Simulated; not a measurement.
**RuCl₂ (singlet): PBE, r2SCAN, PBE0, B3LYP, HSE06, B2PLYP, RKS PBE0, RPA-PBE over displaced geometries, def2-SVP**

Aim: run RuCl₂ (singlet) with these functionals over displaced geometries, and hold them against the top wave-function level at the same points.

Program: an electronic-structure code, Gaussian basis. Level of theory: def2-SVP, all electrons in the functionals, frozen cores in the correlation of double hybrids and RPA. These are calculated values, not measurements.

The runs, in order: PBE, r2SCAN, PBE0, B3LYP, HSE06, B2PLYP, RKS PBE0, RPA-PBE, at charge 0, singlet; displaced geometry v1; displaced geometry v2 (not every functional at every point).

13 further runs of the same task are left out: 2 for a known fault of the program, 3 that didn't finish, 8 set aside as unsound or not needed. Runs told in other sessions of the task aren't counted.

## (1) What is computed

The geometry is a PBE0/def2-TZVP stationary point (not a proven minimum). No spin-orbit coupling is included. Elements past krypton take def2 core potentials.

3 atoms, charge 0, spin multiplicity 1.

Atoms are counted from 1 here; the program's logs count them from 0.

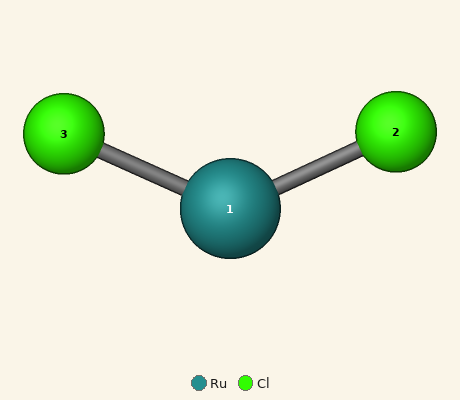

The structure; ruthenium teal, chlorine green; atoms are numbered from 1 in the order of the file.

No dispersion term is added. B3LYP takes the VWN-RPA correlation. HSE06 is the plane-wave form.

The geometry shown and the zero of energy belong to the point charge 0, singlet. The yardstick, RCCSD(T), and other wave-function levels (R restricted, U unrestricted, valence and pair active spaces) come from earlier runs.

## (2) PBE, charge 0, singlet

Contents of in.yaml:

```yaml
crystal:
  periodic: [false, false, false]
  atoms:
    - {symbol: Ru, position_ang: [0.000000, -0.370698, 0.000000]}
    - {symbol: Cl, position_ang: [0.000000, 0.528396, -1.971184]}
    - {symbol: Cl, position_ang: [0.000000, 0.528396, 1.971184]}
basis:
  gaussian: {orbitals: def2-SVP}
magnetization: {spin_polarized: true, initial_magnetization: 0}
hamiltonian: {xc: {name: PBE}}
output: {orbitals: {seedname: orbitals}}
```

Run with:

```bash
dft run in.yaml --threads 1 --pin off --events-out ev --progress --plain --max-ram 2393MiB
```

The log of the run:

```text
Functional definition: PBE
  name "PBE"
  cite "Perdew, Burke & Ernzerhof, Phys. Rev. Lett. 77, 3865 (1996) doi:10.1103/PhysRevLett.77.3865"
  parent pbe
  parameter kappa = 0.804
  parameter beta = 0.06672455060314922
  exchange = pbe_x(kappa = kappa, mu = beta*pi^2/3)
  correlation = pbe_c(beta = beta)
689 factors; their error is unknown
mean field evaluation 1: about -27602.6049 eV, gradient 3.6e1 eV
mean field evaluation 2: about -27441.3563 eV, gradient 1.4e2 eV
mean field evaluation 4: about -27606.9053 eV, gradient 1.6e1 eV
mean field evaluation 8: about -27607.3699 eV, gradient 1.1e1 eV
mean field evaluation 16: about -27609.2755 eV, gradient 2.4e-2 eV
mean field evaluation 32: about -27609.5697 eV, gradient 4.0e0 eV
mean field evaluation 64: about -27608.9914 eV, gradient 3.8e-6 eV
mean field evaluation 96: about -27609.8201 eV, gradient 1.6e-5 eV
mean field evaluation 128: about -27609.8201 eV, gradient 8.8e-2 eV
mean field evaluation 160: about -27609.9408 eV, gradient 2.3e-1 eV
mean field evaluation 192: about -27609.7931 eV, gradient 3.5e-1 eV
mean field evaluation 224: about -27609.6705 eV, gradient 5.9e-1 eV
mean field evaluation 256: about -27609.8928 eV, gradient 6.0e-2 eV
mean field evaluation 288: about -27609.6132 eV, gradient 4.8e-1 eV
mean field evaluation 320: about -27609.9242 eV, gradient 3.9e-2 eV
mean field -27609.95635287 eV, -1014.6471812675 hartree, gradient 2.6e-6 eV, S^2 1.508989; 17 other end points of the search recorded, 0 dependent functions left out
reference -27609.95639609 eV, -1014.6471828559 hartree; 25, 25 occupied and 42, 42 virtual orbitals, 689 factors
Total energy: -27609.95639609 eV, -1014.6471828559 hartree
```

Run time: 99 s. Hardware: 1 thread of Arm Neoverse V1, shared host.

From the report: ⟨S²⟩ of the determinant 1.509 (pure singlet: 0.00). The determinant of PBE (⟨S²⟩ 1.51) is far from a pure spin state, so its energy mixes those of several spin states; that is harmless only where they are near-degenerate.

## (3) PBE, displaced geometry v1

Contents of in.yaml:

```yaml
crystal:
  periodic: [false, false, false]
  atoms:
    - {symbol: Ru, position_ang: [-0.009544, -0.376269, 0.013383]}
    - {symbol: Cl, position_ang: [-0.010377, 0.506682, -1.968954]}
    - {symbol: Cl, position_ang: [0.037587, 0.565992, 1.930801]}
basis:
  gaussian: {orbitals: def2-SVP}
magnetization: {spin_polarized: true, initial_magnetization: 0}
hamiltonian: {xc: {name: PBE}}
output: {orbitals: {seedname: orbitals}}
```

Launched as before.

The log of the run, shortened:

```text
Functional definition: PBE
  name "PBE"
  cite "Perdew, Burke & Ernzerhof, Phys. Rev. Lett. 77, 3865 (1996) doi:10.1103/PhysRevLett.77.3865"
  parent pbe
[...]
689 factors; their error is unknown
[...]
mean field -27609.92750841 eV, -1014.6461212532 hartree, gradient 4.5e-6 eV, S^2 1.456838; 16 other end points of the search recorded, 0 dependent functions left out
reference -27609.92755166 eV, -1014.6461228426 hartree; 25, 25 occupied and 42, 42 virtual orbitals, 689 factors
Total energy: -27609.92755166 eV, -1014.6461228426 hartree
```

Run time: 1.8 min. Hardware: 1 thread of Arm Neoverse V1, shared host.

From the report: ⟨S²⟩ of the determinant 1.457 (pure singlet: 0.00). The determinant of PBE (⟨S²⟩ 1.46) is far from a pure spin state, so its energy mixes those of several spin states; that is harmless only where they are near-degenerate.

From charge 0, singlet: +28.8 meV.

## (4) PBE, displaced geometry v2

Contents of in.yaml:

```yaml
crystal:
  periodic: [false, false, false]
  atoms:
    - {symbol: Ru, position_ang: [0.052183, -0.367466, -0.003094]}
    - {symbol: Cl, position_ang: [-0.112692, 0.540001, -1.962684]}
    - {symbol: Cl, position_ang: [-0.036071, 0.507578, 1.971504]}
basis:
  gaussian: {orbitals: def2-SVP}
magnetization: {spin_polarized: true, initial_magnetization: 0}
hamiltonian: {xc: {name: PBE}}
output: {orbitals: {seedname: orbitals}}
```

Launched as before.

The log of the run, shortened:

```text
Functional definition: PBE
  name "PBE"
  cite "Perdew, Burke & Ernzerhof, Phys. Rev. Lett. 77, 3865 (1996) doi:10.1103/PhysRevLett.77.3865"
  parent pbe
[...]
689 factors; their error is unknown
[...]
mean field -27609.95179725 eV, -1014.6470138514 hartree, gradient 7.6e-6 eV, S^2 1.500155; 12 other end points of the search recorded, 0 dependent functions left out
reference -27609.95184048 eV, -1014.6470154400 hartree; 25, 25 occupied and 42, 42 virtual orbitals, 689 factors
Total energy: -27609.95184048 eV, -1014.6470154400 hartree
```

Run time: 81 s. Hardware: 1 thread of Arm Neoverse V1, shared host.

From the report: ⟨S²⟩ of the determinant 1.500 (pure singlet: 0.00). The determinant of PBE (⟨S²⟩ 1.50) is far from a pure spin state, so its energy mixes those of several spin states; that is harmless only where they are near-degenerate.

From charge 0, singlet: +4.6 meV.

## (5) r2SCAN, charge 0, singlet

Contents of in.yaml:

```yaml
crystal:
  periodic: [false, false, false]
  atoms:
    - {symbol: Ru, position_ang: [0.000000, -0.370698, 0.000000]}
    - {symbol: Cl, position_ang: [0.000000, 0.528396, -1.971184]}
    - {symbol: Cl, position_ang: [0.000000, 0.528396, 1.971184]}
basis:
  gaussian: {orbitals: def2-SVP}
magnetization: {spin_polarized: true, initial_magnetization: 0}
hamiltonian: {xc: {name: r2SCAN}}
```

Launched as before.

The log of the run, shortened:

```text
Functional definition: r2SCAN
  name "r2SCAN"
  cite "Furness, Kaplan, Ning, Perdew & Sun, J. Phys. Chem. Lett. 11, 8208 (2020) doi:10.1021/acs.jpclett.0c02405"
  cite "Furness, Kaplan, Ning, Perdew & Sun, J. Phys. Chem. Lett. 11, 9248 (2020) doi:10.1021/acs.jpclett.0c03077"
  parent r2scan
[...]
689 factors; their error is unknown
[...]
mean field -27619.12235854 eV, -1014.9840257628 hartree, gradient 4.5e-7 eV, S^2 1.640755; 15 other end points of the search recorded, 0 dependent functions left out
reference -27619.12238064 eV, -1014.9840265750 hartree; 25, 25 occupied and 42, 42 virtual orbitals, 689 factors
Total energy: -27619.12238064 eV, -1014.9840265750 hartree
```

Run time: 3.2 min. Hardware: 1 thread of Arm Neoverse V1, shared host.

From the report: ⟨S²⟩ of the determinant 1.641 (pure singlet: 0.00). The determinant of r2SCAN (⟨S²⟩ 1.64) is far from a pure spin state, so its energy mixes those of several spin states; that is harmless only where they are near-degenerate.

## (6) r2SCAN, displaced geometry v1

Contents of in.yaml:

```yaml
crystal:
  periodic: [false, false, false]
  atoms:
    - {symbol: Ru, position_ang: [-0.009544, -0.376269, 0.013383]}
    - {symbol: Cl, position_ang: [-0.010377, 0.506682, -1.968954]}
    - {symbol: Cl, position_ang: [0.037587, 0.565992, 1.930801]}
basis:
  gaussian: {orbitals: def2-SVP}
magnetization: {spin_polarized: true, initial_magnetization: 0}
hamiltonian: {xc: {name: r2SCAN}}
```

Launched as before.

The log of the run, shortened:

```text
Functional definition: r2SCAN
  name "r2SCAN"
  cite "Furness, Kaplan, Ning, Perdew & Sun, J. Phys. Chem. Lett. 11, 8208 (2020) doi:10.1021/acs.jpclett.0c02405"
  cite "Furness, Kaplan, Ning, Perdew & Sun, J. Phys. Chem. Lett. 11, 9248 (2020) doi:10.1021/acs.jpclett.0c03077"
  parent r2scan
[...]
689 factors; their error is unknown
[...]
mean field -27619.08744811 eV, -1014.9827428281 hartree, gradient 1.1e-6 eV, S^2 1.601083; 17 other end points of the search recorded, 0 dependent functions left out
reference -27619.08747026 eV, -1014.9827436420 hartree; 25, 25 occupied and 42, 42 virtual orbitals, 689 factors
Total energy: -27619.08747026 eV, -1014.9827436420 hartree
```

It took 4.2 min on 1 thread of Arm Neoverse V1, shared host.

From the report: ⟨S²⟩ of the determinant 1.601 (pure singlet: 0.00). The determinant of r2SCAN (⟨S²⟩ 1.60) is far from a pure spin state, so its energy mixes those of several spin states; that is harmless only where they are near-degenerate.

From charge 0, singlet: +34.9 meV.

## (7) r2SCAN, displaced geometry v2

Contents of in.yaml:

```yaml
crystal:
  periodic: [false, false, false]
  atoms:
    - {symbol: Ru, position_ang: [0.052183, -0.367466, -0.003094]}
    - {symbol: Cl, position_ang: [-0.112692, 0.540001, -1.962684]}
    - {symbol: Cl, position_ang: [-0.036071, 0.507578, 1.971504]}
basis:
  gaussian: {orbitals: def2-SVP}
magnetization: {spin_polarized: true, initial_magnetization: 0}
hamiltonian: {xc: {name: r2SCAN}}
output: {forces: true}
```

Launched as before.

The log of the run, shortened:

```text
Functional definition: r2SCAN
  name "r2SCAN"
  cite "Furness, Kaplan, Ning, Perdew & Sun, J. Phys. Chem. Lett. 11, 8208 (2020) doi:10.1021/acs.jpclett.0c02405"
  cite "Furness, Kaplan, Ning, Perdew & Sun, J. Phys. Chem. Lett. 11, 9248 (2020) doi:10.1021/acs.jpclett.0c03077"
  parent r2scan
[...]
689 factors; their error is unknown
[...]
mean field -27619.11672965 eV, -1014.9838189049 hartree, gradient 3.0e-8 eV, S^2 1.634031; 14 other end points of the search recorded, 0 dependent functions left out
[...]
reference -27619.11675176 eV, -1014.9838197173 hartree; 25, 25 occupied and 42, 42 virtual orbitals, 689 factors
Total energy: -27619.11675176 eV, -1014.9838197173 hartree
Atom 0 at     0.052183    -0.367466    -0.003094 Å, force     0.079007    -0.565516    -0.075803 eV/Å
Atom 1 at    -0.112692     0.540001    -1.962684 Å, force    -0.054118     0.273817    -0.829977 eV/Å
Atom 2 at    -0.036071     0.507578     1.971504 Å, force    -0.024889     0.291700     0.905781 eV/Å
Dipole moment:     0.040908    -0.287677     0.000619 e Å
```

It took 3.4 min on 1 thread of Arm Neoverse V1, shared host.

From the report: ⟨S²⟩ of the determinant 1.634 (pure singlet: 0.00). The determinant of r2SCAN (⟨S²⟩ 1.63) is far from a pure spin state, so its energy mixes those of several spin states; that is harmless only where they are near-degenerate.

From charge 0, singlet: +5.6 meV.

## (8) PBE0, charge 0, singlet

Contents of in.yaml:

```yaml
crystal:
  periodic: [false, false, false]
  atoms:
    - {symbol: Ru, position_ang: [0.000000, -0.370698, 0.000000]}
    - {symbol: Cl, position_ang: [0.000000, 0.528396, -1.971184]}
    - {symbol: Cl, position_ang: [0.000000, 0.528396, 1.971184]}
basis:
  gaussian: {orbitals: def2-SVP}
magnetization: {spin_polarized: true, initial_magnetization: 0}
hamiltonian: {xc: {name: PBE0}}
output: {orbitals: {seedname: orbitals}}
```

The command is unchanged.

The log of the run, shortened:

```text
Functional definition: PBE0
  name "PBE0"
  cite "Adamo & Barone, J. Chem. Phys. 110, 6158 (1999) doi:10.1063/1.478522"
  cite "Perdew, Burke & Ernzerhof, Phys. Rev. Lett. 77, 3865 (1996) doi:10.1103/PhysRevLett.77.3865"
  parent pbe
[...]
648 factors; integrals over basis functions are off by at most 2.6e-4 eV
[...]
mean field -27610.79427315 eV, -1014.6779742697 hartree, gradient 6.8e-6 eV, S^2 1.679212; 14 other end points of the search recorded, 0 dependent functions left out
reference -27610.79430549 eV, -1014.6779754581 hartree; 25, 25 occupied and 42, 42 virtual orbitals, 648 factors
Total energy: -27610.79430549 eV, -1014.6779754581 hartree
```

Wall time 2.5 min (1 thread of Arm Neoverse V1, shared host).

From the report: ⟨S²⟩ of the determinant 1.679 (pure singlet: 0.00). The determinant of PBE0 (⟨S²⟩ 1.68) is far from a pure spin state, so its energy mixes those of several spin states; that is harmless only where they are near-degenerate.

The fields below are evaluated on a grid from the run's orbitals.

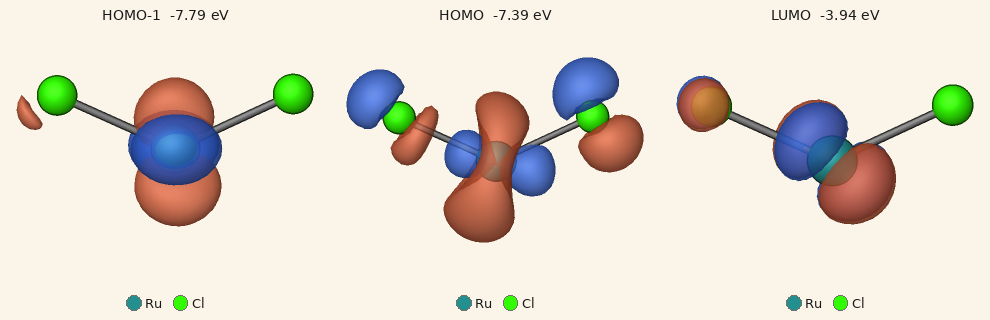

Frontier orbitals at PBE0/def2-SVP (alpha spin); each surface holds 70 % of the orbital's density, blue and red mark the sign.

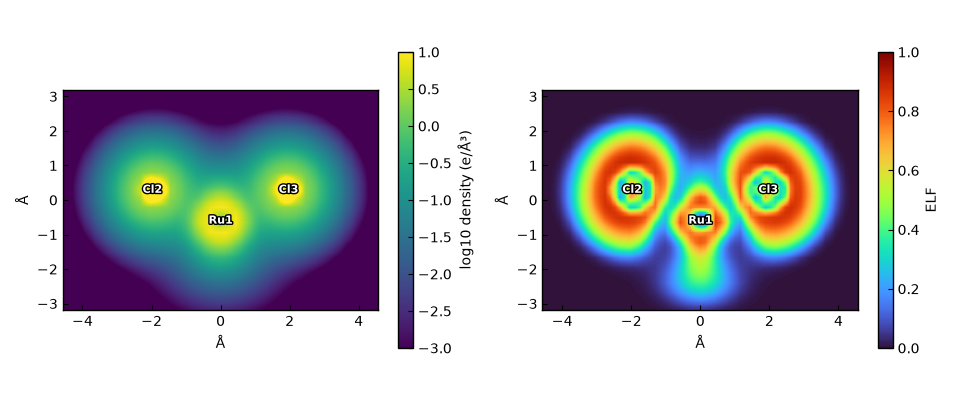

Density (left) and ELF (right) in a plane through or near 3 of the atoms.

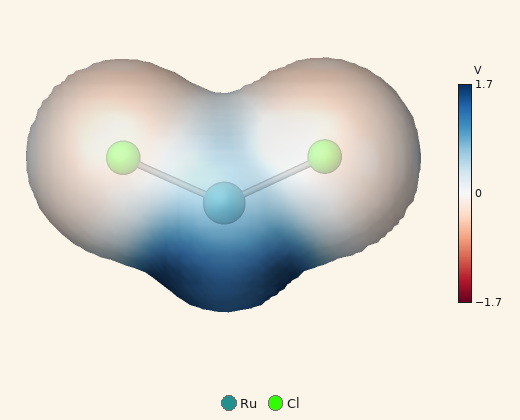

Electrostatic potential on the surface of density 0.002 e/bohr³; red is low, blue high. It runs from -0.36 V near Cl3 to 1.70 V near Ru1.

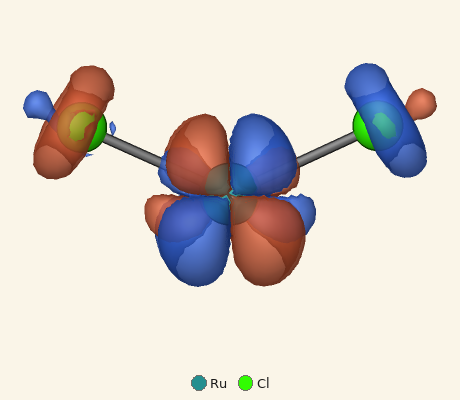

Spin density at ±0.05 e/Å³ (alpha excess blue, beta excess red).

## (9) PBE0, displaced geometry v1

Contents of in.yaml:

```yaml
crystal:
  periodic: [false, false, false]
  atoms:
    - {symbol: Ru, position_ang: [-0.009544, -0.376269, 0.013383]}
    - {symbol: Cl, position_ang: [-0.010377, 0.506682, -1.968954]}
    - {symbol: Cl, position_ang: [0.037587, 0.565992, 1.930801]}
basis:
  gaussian: {orbitals: def2-SVP}
magnetization: {spin_polarized: true, initial_magnetization: 0}
hamiltonian: {xc: {name: PBE0}}
output: {orbitals: {seedname: orbitals}}
```

Same command.

The log of the run, shortened:

```text
Functional definition: PBE0
  name "PBE0"
  cite "Adamo & Barone, J. Chem. Phys. 110, 6158 (1999) doi:10.1063/1.478522"
  cite "Perdew, Burke & Ernzerhof, Phys. Rev. Lett. 77, 3865 (1996) doi:10.1103/PhysRevLett.77.3865"
  parent pbe
[...]
648 factors; integrals over basis functions are off by at most 3.1e-4 eV
[...]
mean field -27610.75903809 eV, -1014.6766794050 hartree, gradient 5.3e-6 eV, S^2 1.636406; 10 other end points of the search recorded, 0 dependent functions left out
reference -27610.75907046 eV, -1014.6766805947 hartree; 25, 25 occupied and 42, 42 virtual orbitals, 648 factors
Total energy: -27610.75907046 eV, -1014.6766805947 hartree
```

Run time: 99 s. Hardware: 1 thread of Arm Neoverse V1, shared host.

From the report: ⟨S²⟩ of the determinant 1.636 (pure singlet: 0.00). The determinant of PBE0 (⟨S²⟩ 1.64) is far from a pure spin state, so its energy mixes those of several spin states; that is harmless only where they are near-degenerate.

From charge 0, singlet: +35.2 meV.

## (10) PBE0, displaced geometry v2

Contents of in.yaml:

```yaml
crystal:
  periodic: [false, false, false]
  atoms:
    - {symbol: Ru, position_ang: [0.052183, -0.367466, -0.003094]}
    - {symbol: Cl, position_ang: [-0.112692, 0.540001, -1.962684]}
    - {symbol: Cl, position_ang: [-0.036071, 0.507578, 1.971504]}
basis:
  gaussian: {orbitals: def2-SVP}
magnetization: {spin_polarized: true, initial_magnetization: 0}
hamiltonian: {xc: {name: PBE0}}
output: {forces: true, orbitals: {seedname: orbitals}}
```

Launched as before.

The log of the run, shortened:

```text
Functional definition: PBE0
  name "PBE0"
  cite "Adamo & Barone, J. Chem. Phys. 110, 6158 (1999) doi:10.1063/1.478522"
  cite "Perdew, Burke & Ernzerhof, Phys. Rev. Lett. 77, 3865 (1996) doi:10.1103/PhysRevLett.77.3865"
  parent pbe
[...]
648 factors; integrals over basis functions are off by at most 2.8e-4 eV
[...]
mean field -27610.78852323 eV, -1014.6777629640 hartree, gradient 8.0e-9 eV, S^2 1.672134; 11 other end points of the search recorded, 0 dependent functions left out
[...]
reference -27610.78855557 eV, -1014.6777641526 hartree; 25, 25 occupied and 42, 42 virtual orbitals, 648 factors
Total energy: -27610.78855557 eV, -1014.6777641526 hartree
Atom 0 at     0.052183    -0.367466    -0.003094 Å, force     0.082652    -0.591084    -0.075231 eV/Å
Atom 1 at    -0.112692     0.540001    -1.962684 Å, force    -0.056361     0.286946    -0.850519 eV/Å
Atom 2 at    -0.036071     0.507578     1.971504 Å, force    -0.026292     0.304138     0.925750 eV/Å
Dipole moment:     0.049944    -0.351266     0.000412 e Å
```

Wall time 2.4 min (1 thread of Arm Neoverse V1, shared host).

From the report: ⟨S²⟩ of the determinant 1.672 (pure singlet: 0.00). The determinant of PBE0 (⟨S²⟩ 1.67) is far from a pure spin state, so its energy mixes those of several spin states; that is harmless only where they are near-degenerate.

From charge 0, singlet: +5.7 meV.

Orbitals, density, ELF and potential are computed afterwards from the orbital file.

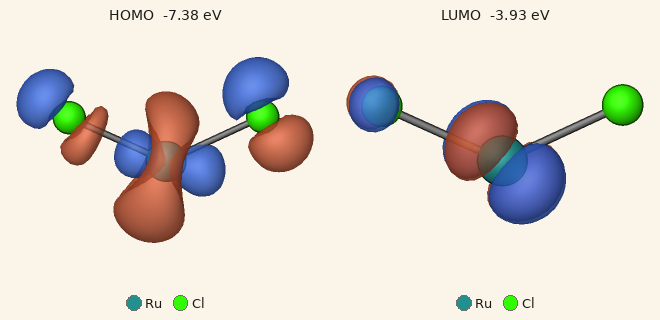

PBE0/def2-SVP orbitals (alpha spin) near the gap, drawn at the value that encloses 70 % of each; the two colours are the two signs.

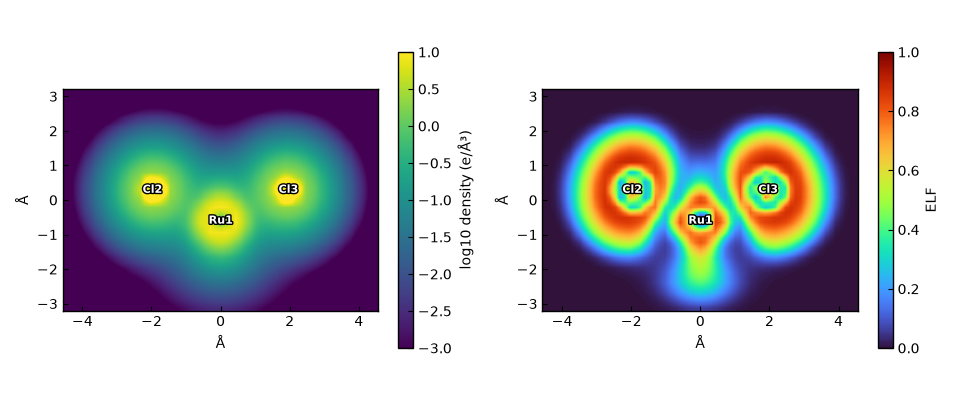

Density (left) and ELF (right) in a plane through or near 3 of the atoms.

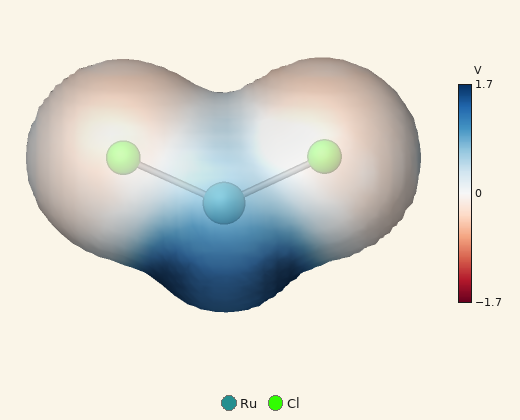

The potential that a unit positive charge feels on the 0.002 e/bohr³ surface, from -0.36 V near Cl2 to 1.70 V near Ru1.

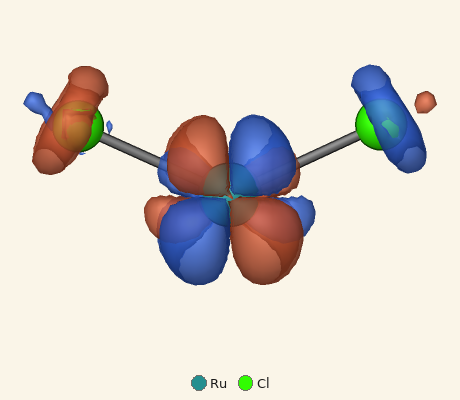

Spin density at ±0.06 e/Å³ (alpha excess blue, beta excess red).

## (11) B3LYP, charge 0, singlet

Contents of in.yaml:

```yaml
crystal:
  periodic: [false, false, false]
  atoms:
    - {symbol: Ru, position_ang: [0.000000, -0.370698, 0.000000]}
    - {symbol: Cl, position_ang: [0.000000, 0.528396, -1.971184]}
    - {symbol: Cl, position_ang: [0.000000, 0.528396, 1.971184]}
basis:
  gaussian: {orbitals: def2-SVP}
magnetization: {spin_polarized: true, initial_magnetization: 0}
hamiltonian: {xc: {name: B3LYP}}
```

The command is unchanged.

The log of the run, shortened:

```text
Functional definition: B3LYP
  name "B3LYP"
  cite "Stephens, Devlin, Chabalowski & Frisch, J. Phys. Chem. 98, 11623 (1994) doi:10.1021/j100096a001"
  cite "Becke, Phys. Rev. A 38, 3098 (1988) doi:10.1103/PhysRevA.38.3098"
  cite "Lee, Yang & Parr, Phys. Rev. B 37, 785 (1988) doi:10.1103/PhysRevB.37.785"
  cite "Vosko, Wilk & Nusair, Can. J. Phys. 58, 1200 (1980) doi:10.1139/p80-159"
[...]
648 factors; integrals over basis functions are off by at most 2.6e-4 eV
[...]
mean field -27621.04284327 eV, -1015.0546022750 hartree, gradient 9.4e-6 eV, S^2 1.534298; 17 other end points of the search recorded, 0 dependent functions left out
reference -27621.04306329 eV, -1015.0546103605 hartree; 25, 25 occupied and 42, 42 virtual orbitals, 648 factors
Total energy: -27621.04306329 eV, -1015.0546103605 hartree
```

It took 87 s on 1 thread of Arm Neoverse V1, shared host.

From the report: ⟨S²⟩ of the determinant 1.534 (pure singlet: 0.00). The determinant of B3LYP (⟨S²⟩ 1.53) is far from a pure spin state, so its energy mixes those of several spin states; that is harmless only where they are near-degenerate.

## (12) B3LYP, displaced geometry v1

Contents of in.yaml:

```yaml
crystal:
  periodic: [false, false, false]
  atoms:
    - {symbol: Ru, position_ang: [-0.009544, -0.376269, 0.013383]}
    - {symbol: Cl, position_ang: [-0.010377, 0.506682, -1.968954]}
    - {symbol: Cl, position_ang: [0.037587, 0.565992, 1.930801]}
basis:
  gaussian: {orbitals: def2-SVP}
magnetization: {spin_polarized: true, initial_magnetization: 0}
hamiltonian: {xc: {name: B3LYP}}
```

The command is unchanged.

The log of the run, shortened:

```text
Functional definition: B3LYP
  name "B3LYP"
  cite "Stephens, Devlin, Chabalowski & Frisch, J. Phys. Chem. 98, 11623 (1994) doi:10.1021/j100096a001"
  cite "Becke, Phys. Rev. A 38, 3098 (1988) doi:10.1103/PhysRevA.38.3098"
  cite "Lee, Yang & Parr, Phys. Rev. B 37, 785 (1988) doi:10.1103/PhysRevB.37.785"
  cite "Vosko, Wilk & Nusair, Can. J. Phys. 58, 1200 (1980) doi:10.1139/p80-159"
[...]
648 factors; integrals over basis functions are off by at most 3.1e-4 eV
[...]
mean field -27621.00432659 eV, -1015.0531868130 hartree, gradient 1.7e-6 eV, S^2 1.479575; 10 other end points of the search recorded, 0 dependent functions left out
reference -27621.00454656 eV, -1015.0531948969 hartree; 25, 25 occupied and 42, 42 virtual orbitals, 648 factors
Total energy: -27621.00454656 eV, -1015.0531948969 hartree
```

It took 65 s on 1 thread of Arm Neoverse V1, shared host.

From the report: ⟨S²⟩ of the determinant 1.480 (pure singlet: 0.00). The determinant of B3LYP (⟨S²⟩ 1.48) is far from a pure spin state, so its energy mixes those of several spin states; that is harmless only where they are near-degenerate.

From charge 0, singlet: +38.5 meV.

(Continued in part 2 of 2.)
